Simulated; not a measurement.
**CHBGe (singlet): PBE, r2SCAN, PBE0, B3LYP, wB97M-V, B2PLYP, RPA-PBE over vertical spin and charge gaps, cc-pVTZ**

How well do these functionals follow the top wave-function level for CHBGe (singlet) over vertical spin and charge gaps?

Method: cc-pVTZ, all electrons in the functionals, frozen cores in the correlation of double hybrids and RPA; program: unnamed code, Gaussian basis.

Plan: PBE, r2SCAN, PBE0, B3LYP, wB97M-V, B2PLYP, RPA-PBE, at charge 0, singlet; charge 1, doublet.

3 further runs of the same task are left out: 3 set aside as unsound or not needed.

**1. The system**

The geometry is a PBE0/def2-TZVP stationary point (not a proven minimum). No spin-orbit coupling is included. The filled d shell of Ge may be among the frozen orbitals whatever the setting's name suggests; the logs give the count.

4 atoms, charge 0, spin multiplicity 1.

Atoms are counted from 1 here; the program's logs count them from 0.

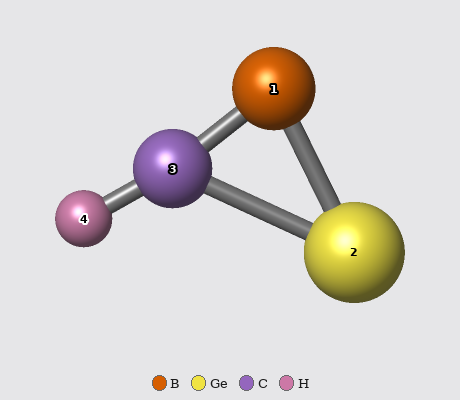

The structure; boron orange, germanium yellow, carbon purple, hydrogen pink; atoms are numbered from 1 in the order of the file.

No dispersion term is added; wB97M-V holds VV10 nonlocal correlation. B3LYP takes the VWN-RPA correlation.

The geometry shown and the zero of energy belong to the point charge 0, singlet. The yardstick, UCCSD(T), and other wave-function levels (R restricted, U unrestricted, valence and pair active spaces) come from earlier runs.

**2. PBE, charge 0, singlet**

The input, in.yaml:

```yaml
crystal:
  periodic: [false, false, false]
  atoms:
    - {symbol: B, position_ang: [0.000000, -0.922053, -1.185524]}
    - {symbol: Ge, position_ang: [0.000000, 0.057455, 0.472045]}
    - {symbol: C, position_ang: [0.000000, 0.370957, -1.611405]}
    - {symbol: H, position_ang: [0.000000, 1.328811, -2.101887]}
basis:
  gaussian: {orbitals: cc-pVTZ}
magnetization: {spin_polarized: true, initial_magnetization: 0}
hamiltonian: {xc: {name: PBE}}
output: {orbitals: {seedname: orbitals}}
```

Launch:

```
$ dft run in.yaml --threads 1 --pin off --events-out ev --progress --plain --max-ram 4096MiB --backend cpu
```

The program printed:

```text
Functional definition: PBE
  name "PBE"
  cite "Perdew, Burke & Ernzerhof, Phys. Rev. Lett. 77, 3865 (1996) doi:10.1103/PhysRevLett.77.3865"
  parent pbe
  parameter kappa = 0.804
  parameter beta = 0.06672455060314922
  exchange = pbe_x(kappa = kappa, mu = beta*pi^2/3)
  correlation = pbe_c(beta = beta)
793 factors; their error is unknown
mean field evaluation 1: about -58221.7512 eV, gradient 5.1e1 eV
mean field evaluation 2: about -58127.3222 eV, gradient 1.1e2 eV
mean field evaluation 4: about -58228.7301 eV, gradient 2.8e1 eV
mean field evaluation 8: about -58235.1307 eV, gradient 1.7e-1 eV
mean field evaluation 16: about -58235.1206 eV, gradient 1.7e-3 eV
mean field -58235.12057196 eV, -2140.1012078372 hartree, gradient 4.6e-5 eV, S^2 0.000000; 1 other end points of the search recorded, 0 dependent functions left out
reference -58235.12060148 eV, -2140.1012089220 hartree; 22, 22 occupied and 95, 95 virtual orbitals, 793 factors
Total energy: -58235.12060148 eV, -2140.1012089220 hartree
```

It took 2.7 s on 1 thread of AMD EPYC 7R13, shared host.

From the report: ⟨S²⟩ of the determinant 0.000 (pure singlet: 0.00).

**3. PBE, charge 1, doublet**

in.yaml, as its differences from that of step 2:

```diff
@@ -9,3 +9,4 @@
   gaussian: {orbitals: cc-pVTZ}
-magnetization: {spin_polarized: true, initial_magnetization: 0}
+total_charge: 1
+magnetization: {spin_polarized: true, initial_magnetization: 1}
 hamiltonian: {xc: {name: PBE}}
```

Launch:

```
$ dft run in.yaml --threads 2 --pin off --events-out ev --progress --plain --max-ram 24576MiB --backend cuda --devices 0, --max-vram 18GiB
```

The program printed:

```text
Functional definition: PBE
  name "PBE"
  cite "Perdew, Burke & Ernzerhof, Phys. Rev. Lett. 77, 3865 (1996) doi:10.1103/PhysRevLett.77.3865"
  parent pbe
  parameter kappa = 0.804
  parameter beta = 0.06672455060314922
  exchange = pbe_x(kappa = kappa, mu = beta*pi^2/3)
  correlation = pbe_c(beta = beta)
793 factors; their error is unknown
mean field evaluation 1: about -58196.2984 eV, gradient 7.6e1 eV
mean field evaluation 2: about -58036.4732 eV, gradient 1.3e2 eV
mean field evaluation 4: about -58215.2706 eV, gradient 3.7e1 eV
mean field evaluation 8: about -58225.9903 eV, gradient 5.0e-1 eV
mean field evaluation 16: about -58225.9845 eV, gradient 1.0e-2 eV
mean field evaluation 32: about -58225.0383 eV, gradient 1.5e-3 eV
mean field evaluation 64: about -58225.1058 eV, gradient 7.0e0 eV
mean field -58225.98450855 eV, -2139.7654636996 hartree, gradient 2.9e-5 eV, S^2 0.760621; 9 other end points of the search recorded, 0 dependent functions left out
reference -58225.98454191 eV, -2139.7654649254 hartree; 22, 21 occupied and 95, 96 virtual orbitals, 793 factors
Total energy: -58225.98454191 eV, -2139.7654649254 hartree
```

Run time: 4.3 s. Hardware: 1 × H100 (card shared with other runs) with 2 threads of AMD EPYC 7R13, shared host; peak host memory 0.78 GiB.

From the report: ⟨S²⟩ of the determinant 0.761 (pure doublet: 0.75).

From charge 0, singlet: +9.136 eV.

**4. r2SCAN, charge 0, singlet**

in.yaml, as its differences from that of step 3:

```diff
@@ -9,5 +9,4 @@
   gaussian: {orbitals: cc-pVTZ}
-total_charge: 1
-magnetization: {spin_polarized: true, initial_magnetization: 1}
-hamiltonian: {xc: {name: PBE}}
-output: {orbitals: {seedname: orbitals}}
+magnetization: {spin_polarized: true, initial_magnetization: 0}
+hamiltonian: {xc: {name: r2SCAN}}
+output: {forces: true}
```

Launch:

```
$ dft run in.yaml --threads 1 --pin off --events-out ev --progress --plain --max-ram 4096MiB --backend cpu
```

The program printed (excerpt; [...] marks lines left out):

```text
Functional definition: r2SCAN
  name "r2SCAN"
  cite "Furness, Kaplan, Ning, Perdew & Sun, J. Phys. Chem. Lett. 11, 8208 (2020) doi:10.1021/acs.jpclett.0c02405"
  cite "Furness, Kaplan, Ning, Perdew & Sun, J. Phys. Chem. Lett. 11, 9248 (2020) doi:10.1021/acs.jpclett.0c03077"
  parent r2scan
[...]
793 factors; their error is unknown
[...]
mean field -58244.61027765 eV, -2140.4499480890 hartree, gradient 3.5e-5 eV, S^2 0.000000; 1 other end points of the search recorded, 0 dependent functions left out
[...]
reference -58244.61028914 eV, -2140.4499485111 hartree; 22, 22 occupied and 95, 95 virtual orbitals, 793 factors
Total energy: -58244.61028914 eV, -2140.4499485111 hartree
Atom 0 at     0.000000    -0.922053    -1.185524 Å, force     0.000000    -0.150978     0.058775 eV/Å
Atom 1 at     0.000000     0.057455     0.472045 Å, force     0.000000    -0.007093     0.087225 eV/Å
Atom 2 at     0.000000     0.370957    -1.611405 Å, force    -0.000000     0.173351    -0.179154 eV/Å
Atom 3 at     0.000000     1.328811    -2.101887 Å, force     0.000000    -0.015280     0.033155 eV/Å
Dipole moment:    -0.000000     0.229321     0.042075 e Å
```

It took 7.5 s on 1 thread of AMD EPYC 7R13, shared host.

From the report: ⟨S²⟩ of the determinant 0.000 (pure singlet: 0.00).

**5. r2SCAN, charge 1, doublet**

in.yaml, as its differences from that of step 4:

```diff
@@ -9,3 +9,4 @@
   gaussian: {orbitals: cc-pVTZ}
-magnetization: {spin_polarized: true, initial_magnetization: 0}
+total_charge: 1
+magnetization: {spin_polarized: true, initial_magnetization: 1}
 hamiltonian: {xc: {name: r2SCAN}}
```

Launch:

```
$ dft run in.yaml --threads 2 --pin off --events-out ev --progress --plain --max-ram 24576MiB --backend cuda --devices 0, --max-vram 18GiB
```

The program printed (excerpt; [...] marks lines left out):

```text
Functional definition: r2SCAN
  name "r2SCAN"
  cite "Furness, Kaplan, Ning, Perdew & Sun, J. Phys. Chem. Lett. 11, 8208 (2020) doi:10.1021/acs.jpclett.0c02405"
  cite "Furness, Kaplan, Ning, Perdew & Sun, J. Phys. Chem. Lett. 11, 9248 (2020) doi:10.1021/acs.jpclett.0c03077"
  parent r2scan
[...]
793 factors; their error is unknown
[...]
mean field -58235.46327402 eV, -2140.1138019055 hartree, gradient 3.0e-5 eV, S^2 0.821990; 8 other end points of the search recorded, 0 dependent functions left out
[...]
reference -58235.46328694 eV, -2140.1138023804 hartree; 22, 21 occupied and 95, 96 virtual orbitals, 793 factors
Total energy: -58235.46328694 eV, -2140.1138023804 hartree
Atom 0 at     0.000000    -0.922053    -1.185524 Å, force     0.000000    -0.505290    -1.105129 eV/Å
Atom 1 at     0.000000     0.057455     0.472045 Å, force    -0.000000     0.623206     0.158026 eV/Å
Atom 2 at     0.000000     0.370957    -1.611405 Å, force    -0.000000    -0.099761     1.247012 eV/Å
Atom 3 at     0.000000     1.328811    -2.101887 Å, force     0.000000    -0.018155    -0.299910 eV/Å
Dipole moment:    -0.000000     0.079450    -0.132697 e Å
```

It took 8 s on 1 × H100 (card shared with other runs) with 2 threads of AMD EPYC 7R13, shared host; peak host memory 0.82 GiB.

From the report: ⟨S²⟩ of the determinant 0.822 (pure doublet: 0.75).

From charge 0, singlet: +9.147 eV.

**6. PBE0, charge 0, singlet**

in.yaml, as its differences from that of step 5:

```diff
@@ -9,5 +9,4 @@
   gaussian: {orbitals: cc-pVTZ}
-total_charge: 1
-magnetization: {spin_polarized: true, initial_magnetization: 1}
-hamiltonian: {xc: {name: r2SCAN}}
-output: {forces: true}
+magnetization: {spin_polarized: true, initial_magnetization: 0}
+hamiltonian: {xc: {name: PBE0}}
+output: {forces: true, orbitals: {seedname: orbitals}}
```

Launch:

```
$ dft run in.yaml --threads 1 --pin off --events-out ev --progress --plain --max-ram 4096MiB --backend cpu
```

The program printed (excerpt; [...] marks lines left out):

```text
Functional definition: PBE0
  name "PBE0"
  cite "Adamo & Barone, J. Chem. Phys. 110, 6158 (1999) doi:10.1063/1.478522"
  cite "Perdew, Burke & Ernzerhof, Phys. Rev. Lett. 77, 3865 (1996) doi:10.1103/PhysRevLett.77.3865"
  parent pbe
[...]
859 factors; their error is unknown
[...]
mean field -58236.54965467 eV, -2140.1537256581 hartree, gradient 1.1e-5 eV, S^2 0.000000; 1 other end points of the search recorded, 0 dependent functions left out
[...]
reference -58236.54967672 eV, -2140.1537264682 hartree; 22, 22 occupied and 95, 95 virtual orbitals, 859 factors
Total energy: -58236.54967672 eV, -2140.1537264682 hartree
Atom 0 at     0.000000    -0.922053    -1.185524 Å, force    -0.000000    -0.010446     0.008987 eV/Å
Atom 1 at     0.000000     0.057455     0.472045 Å, force    -0.000000    -0.005491     0.001806 eV/Å
Atom 2 at     0.000000     0.370957    -1.611405 Å, force    -0.000000     0.039110    -0.018797 eV/Å
Atom 3 at     0.000000     1.328811    -2.101887 Å, force     0.000000    -0.023172     0.008003 eV/Å
Dipole moment:    -0.000000     0.231194     0.068797 e Å
```

Run time: 4.5 s. Hardware: 1 thread of AMD EPYC 7R13, shared host; peak memory 0.28 GiB.

From the report: ⟨S²⟩ of the determinant 0.000 (pure singlet: 0.00).

**7. PBE0, charge 1, doublet**

in.yaml, as its differences from that of step 6:

```diff
@@ -9,3 +9,4 @@
   gaussian: {orbitals: cc-pVTZ}
-magnetization: {spin_polarized: true, initial_magnetization: 0}
+total_charge: 1
+magnetization: {spin_polarized: true, initial_magnetization: 1}
 hamiltonian: {xc: {name: PBE0}}
```

Launch:

```
$ dft run in.yaml --threads 2 --pin off --events-out ev --progress --plain --max-ram 24576MiB --backend cuda --devices 0, --max-vram 18GiB
```

The program printed (excerpt; [...] marks lines left out):

```text
Functional definition: PBE0
  name "PBE0"
  cite "Adamo & Barone, J. Chem. Phys. 110, 6158 (1999) doi:10.1063/1.478522"
  cite "Perdew, Burke & Ernzerhof, Phys. Rev. Lett. 77, 3865 (1996) doi:10.1103/PhysRevLett.77.3865"
  parent pbe
[...]
859 factors; their error is unknown
[...]
mean field -58227.35550689 eV, -2139.8158469590 hartree, gradient 2.1e-5 eV, S^2 0.785013; 3 other end points of the search recorded, 0 dependent functions left out
[...]
reference -58227.35553199 eV, -2139.8158478815 hartree; 22, 21 occupied and 95, 96 virtual orbitals, 859 factors
Total energy: -58227.35553199 eV, -2139.8158478815 hartree
Atom 0 at     0.000000    -0.922053    -1.185524 Å, force     0.000000    -0.419528    -0.931883 eV/Å
Atom 1 at     0.000000     0.057455     0.472045 Å, force    -0.000000     0.509058    -0.089999 eV/Å
Atom 2 at     0.000000     0.370957    -1.611405 Å, force    -0.000000    -0.062138     1.374530 eV/Å
Atom 3 at     0.000000     1.328811    -2.101887 Å, force     0.000000    -0.027391    -0.352648 eV/Å
Dipole moment:    -0.000000     0.092882    -0.090035 e Å
```

Run time: 4.5 s. Hardware: 1 × H100 (card shared with other runs) with 2 threads of AMD EPYC 7R13, shared host; peak host memory 0.79 GiB.

From the report: ⟨S²⟩ of the determinant 0.785 (pure doublet: 0.75).

From charge 0, singlet: +9.194 eV.

**8. B3LYP, charge 0, singlet**

in.yaml, as its differences from that of step 7:

```diff
@@ -9,5 +9,3 @@
   gaussian: {orbitals: cc-pVTZ}
-total_charge: 1
-magnetization: {spin_polarized: true, initial_magnetization: 1}
-hamiltonian: {xc: {name: PBE0}}
-output: {forces: true, orbitals: {seedname: orbitals}}
+magnetization: {spin_polarized: true, initial_magnetization: 0}
+hamiltonian: {xc: {name: B3LYP}}
```

Launch:

```
$ dft run in.yaml --threads 1 --pin off --events-out ev --progress --plain --max-ram 4096MiB --backend cpu
```

The program printed (excerpt; [...] marks lines left out):

```text
Functional definition: B3LYP
  name "B3LYP"
  cite "Stephens, Devlin, Chabalowski & Frisch, J. Phys. Chem. 98, 11623 (1994) doi:10.1021/j100096a001"
  cite "Becke, Phys. Rev. A 38, 3098 (1988) doi:10.1103/PhysRevA.38.3098"
  cite "Lee, Yang & Parr, Phys. Rev. B 37, 785 (1988) doi:10.1103/PhysRevB.37.785"
  cite "Vosko, Wilk & Nusair, Can. J. Phys. 58, 1200 (1980) doi:10.1139/p80-159"
[...]
850 factors; their error is unknown
[...]
mean field -58247.45410934 eV, -2140.5544569757 hartree, gradient 1.0e-5 eV, S^2 0.000000; 1 other end points of the search recorded, 0 dependent functions left out
reference -58247.45430191 eV, -2140.5544640526 hartree; 22, 22 occupied and 95, 95 virtual orbitals, 850 factors
Total energy: -58247.45430191 eV, -2140.5544640526 hartree
```

Wall time 3.6 s (1 thread of AMD EPYC 7R13, shared host); peak memory 0.28 GiB.

From the report: ⟨S²⟩ of the determinant 0.000 (pure singlet: 0.00).

**9. B3LYP, charge 1, doublet**

in.yaml, as its differences from that of step 8:

```diff
@@ -9,3 +9,4 @@
   gaussian: {orbitals: cc-pVTZ}
-magnetization: {spin_polarized: true, initial_magnetization: 0}
+total_charge: 1
+magnetization: {spin_polarized: true, initial_magnetization: 1}
 hamiltonian: {xc: {name: B3LYP}}
```

Launch:

```
$ dft run in.yaml --threads 2 --pin off --events-out ev --progress --plain --max-ram 24576MiB --backend cuda --devices 0, --max-vram 18GiB
```

The program printed (excerpt; [...] marks lines left out):

```text
Functional definition: B3LYP
  name "B3LYP"
  cite "Stephens, Devlin, Chabalowski & Frisch, J. Phys. Chem. 98, 11623 (1994) doi:10.1021/j100096a001"
  cite "Becke, Phys. Rev. A 38, 3098 (1988) doi:10.1103/PhysRevA.38.3098"
  cite "Lee, Yang & Parr, Phys. Rev. B 37, 785 (1988) doi:10.1103/PhysRevB.37.785"
  cite "Vosko, Wilk & Nusair, Can. J. Phys. 58, 1200 (1980) doi:10.1139/p80-159"
[...]
850 factors; their error is unknown
[...]
mean field -58238.19918283 eV, -2140.2143446997 hartree, gradient 2.8e-5 eV, S^2 0.766619; 3 other end points of the search recorded, 0 dependent functions left out
reference -58238.19938265 eV, -2140.2143520431 hartree; 22, 21 occupied and 95, 96 virtual orbitals, 850 factors
Total energy: -58238.19938265 eV, -2140.2143520431 hartree
```

Wall time 4.5 s (1 × H100 (card shared with other runs) with 2 threads of AMD EPYC 7R13, shared host); peak host memory 0.79 GiB.

From the report: ⟨S²⟩ of the determinant 0.767 (pure doublet: 0.75).

From charge 0, singlet: +9.255 eV.

**10. wB97M-V, charge 0, singlet**

in.yaml, as its differences from that of step 9:

```diff
@@ -9,4 +9,4 @@
   gaussian: {orbitals: cc-pVTZ}
-total_charge: 1
-magnetization: {spin_polarized: true, initial_magnetization: 1}
-hamiltonian: {xc: {name: B3LYP}}
+magnetization: {spin_polarized: true, initial_magnetization: 0}
+hamiltonian: {xc: {name: wB97M-V}}
+output: {forces: true, orbitals: {seedname: orbitals}}
```

Launch:

```
$ dft run in.yaml --threads 1 --pin off --events-out ev --progress --plain --max-ram 4096MiB --backend cpu
```

The program printed (excerpt; [...] marks lines left out):

```text
Functional definition: wB97M-V
  name "wB97M-V"
  cite "Mardirossian & Head-Gordon, J. Chem. Phys. 144, 214110 (2016) doi:10.1063/1.4952647"
  cite "Becke, J. Chem. Phys. 107, 8554 (1997) doi:10.1063/1.475007"
  cite "Vydrov & Van Voorhis, J. Chem. Phys. 133, 244103 (2010) doi:10.1063/1.3521275"
  # Of w^i u^j: cxij and so on, Table III.
[...]
  gx(w, u) = 1 - cx + cx01*u + cx10*w
  gss(w, u) = css00 + css04*u^4 + css10*w + css20*w^2 + css43*w^4*u^3
  gos(w, u) = cos00 + cos10*w + (cos20 + cos21*u)*w^2 + (cos60 + cos61*u)*w^6
[...]
      + integral(e_c_pw_mod_opposite_spin*gos(b97_w_opposite, b97_u_opposite)) + vv10(b, c)
843 factors; their error is unknown
170 factors; integrals over basis functions are off by at most 4.2e-5 eV
[...]
mean field -58242.26697545 eV, -2140.3638333215 hartree, gradient 2.3e-5 eV, S^2 0.000000; 1 other end points of the search recorded, 0 dependent functions left out
[...]
reference -58242.26701068 eV, -2140.3638346161 hartree; 22, 22 occupied and 95, 95 virtual orbitals, 843 factors
Total energy: -58242.26701068 eV, -2140.3638346161 hartree
Atom 0 at     0.000000    -0.922053    -1.185524 Å, force    -0.000000     0.232266     0.014692 eV/Å
Atom 1 at     0.000000     0.057455     0.472045 Å, force     0.000000    -0.021685    -0.202461 eV/Å
Atom 2 at     0.000000     0.370957    -1.611405 Å, force     0.000000    -0.098694     0.120809 eV/Å
Atom 3 at     0.000000     1.328811    -2.101887 Å, force     0.000000    -0.111888     0.066960 eV/Å
Dipole moment:    -0.000000     0.232772     0.107594 e Å
```

Run time: 14 s. Hardware: 1 thread of AMD EPYC 7R13, shared host; peak memory 0.41 GiB.

From the report: ⟨S²⟩ of the determinant 0.000 (pure singlet: 0.00).

**11. wB97M-V, charge 1, doublet**

in.yaml, as its differences from that of step 10:

```diff
@@ -9,3 +9,4 @@
   gaussian: {orbitals: cc-pVTZ}
-magnetization: {spin_polarized: true, initial_magnetization: 0}
+total_charge: 1
+magnetization: {spin_polarized: true, initial_magnetization: 1}
 hamiltonian: {xc: {name: wB97M-V}}
```

Launch:

```
$ dft run in.yaml --threads 2 --pin off --events-out ev --progress --plain --max-ram 24576MiB --backend cuda --devices 0, --max-vram 18GiB
```

The program printed (excerpt; [...] marks lines left out):

```text
Functional definition: wB97M-V
  name "wB97M-V"
  cite "Mardirossian & Head-Gordon, J. Chem. Phys. 144, 214110 (2016) doi:10.1063/1.4952647"
  cite "Becke, J. Chem. Phys. 107, 8554 (1997) doi:10.1063/1.475007"
  cite "Vydrov & Van Voorhis, J. Chem. Phys. 133, 244103 (2010) doi:10.1063/1.3521275"
  # Of w^i u^j: cxij and so on, Table III.
[...]
  gx(w, u) = 1 - cx + cx01*u + cx10*w
  gss(w, u) = css00 + css04*u^4 + css10*w + css20*w^2 + css43*w^4*u^3
  gos(w, u) = cos00 + cos10*w + (cos20 + cos21*u)*w^2 + (cos60 + cos61*u)*w^6
[...]
      + integral(e_c_pw_mod_opposite_spin*gos(b97_w_opposite, b97_u_opposite)) + vv10(b, c)
843 factors; their error is unknown
170 factors; integrals over basis functions are off by at most 4.2e-5 eV
[...]
mean field -58233.01082945 eV, -2140.0236762299 hartree, gradient 1.8e-6 eV, S^2 0.768980; 3 other end points of the search recorded, 0 dependent functions left out
[...]
reference -58233.01086779 eV, -2140.0236776388 hartree; 22, 21 occupied and 95, 96 virtual orbitals, 843 factors
Total energy: -58233.01086779 eV, -2140.0236776388 hartree
Atom 0 at     0.000000    -0.922053    -1.185524 Å, force    -0.000000    -0.433888    -0.558075 eV/Å
Atom 1 at     0.000000     0.057455     0.472045 Å, force     0.000000     0.326720    -0.582275 eV/Å
Atom 2 at     0.000000     0.370957    -1.611405 Å, force     0.000000     0.258351     1.489118 eV/Å
Atom 3 at     0.000000     1.328811    -2.101887 Å, force    -0.000000    -0.151183    -0.348767 eV/Å
Dipole moment:    -0.000000     0.114396    -0.048279 e Å
```

It took 9.5 s on 1 × H100 (card shared with other runs) with 2 threads of AMD EPYC 7R13, shared host; peak host memory 0.89 GiB.

From the report: ⟨S²⟩ of the determinant 0.769 (pure doublet: 0.75).

From charge 0, singlet: +9.256 eV.

**12. B2PLYP, charge 0, singlet**

in.yaml, as its differences from that of step 11:

```diff
@@ -9,5 +9,4 @@
   gaussian: {orbitals: cc-pVTZ}
-total_charge: 1
-magnetization: {spin_polarized: true, initial_magnetization: 1}
-hamiltonian: {xc: {name: wB97M-V}}
-output: {forces: true, orbitals: {seedname: orbitals}}
+magnetization: {spin_polarized: true, initial_magnetization: 0}
+hamiltonian: {xc: {name: B2PLYP}}
+correlation: {electrons: outside_noble_gas}
```

Launch:

```
$ dft run in.yaml --threads 1 --pin off --events-out ev --progress --plain --max-ram 4096MiB --backend cpu
```

The program printed (excerpt; [...] marks lines left out):

```text
Functional definition: B2PLYP
  name "B2PLYP"
  cite "Grimme, J. Chem. Phys. 124, 034108 (2006) doi:10.1063/1.2148954"
  cite "Becke, Phys. Rev. A 38, 3098 (1988) doi:10.1103/PhysRevA.38.3098"
  cite "Lee, Yang & Parr, Phys. Rev. B 37, 785 (1988) doi:10.1103/PhysRevB.37.785"
[...]
717 factors; integrals over basis functions are off by at most 8.3e-4 eV
[...]
mean field -58230.08677111 eV, -2139.9162190680 hartree, gradient 7.0e-6 eV, S^2 0.000000; 2 other end points of the search recorded, 0 dependent functions left out
16 core orbitals not correlated: weight in the atoms' cores, before any rotation towards them, 0.999 or more for the frozen orbitals, at most 0.001 for the correlated occupied ones
reference -58230.08689300 eV, -2139.9162235474 hartree; 6, 6 occupied and 95, 95 virtual orbitals, 717 factors
second order -11.89196887 eV of doubles, -0.00000000 eV of singles
Total energy: -58233.29772460 eV, -2140.0342194321 hartree
```

It took 8 s on 1 thread of AMD EPYC 7R13, shared host; peak memory 0.28 GiB.

From the report: ⟨S²⟩ of the determinant 0.000 (pure singlet: 0.00).

(Continued in part 2 of 2.)
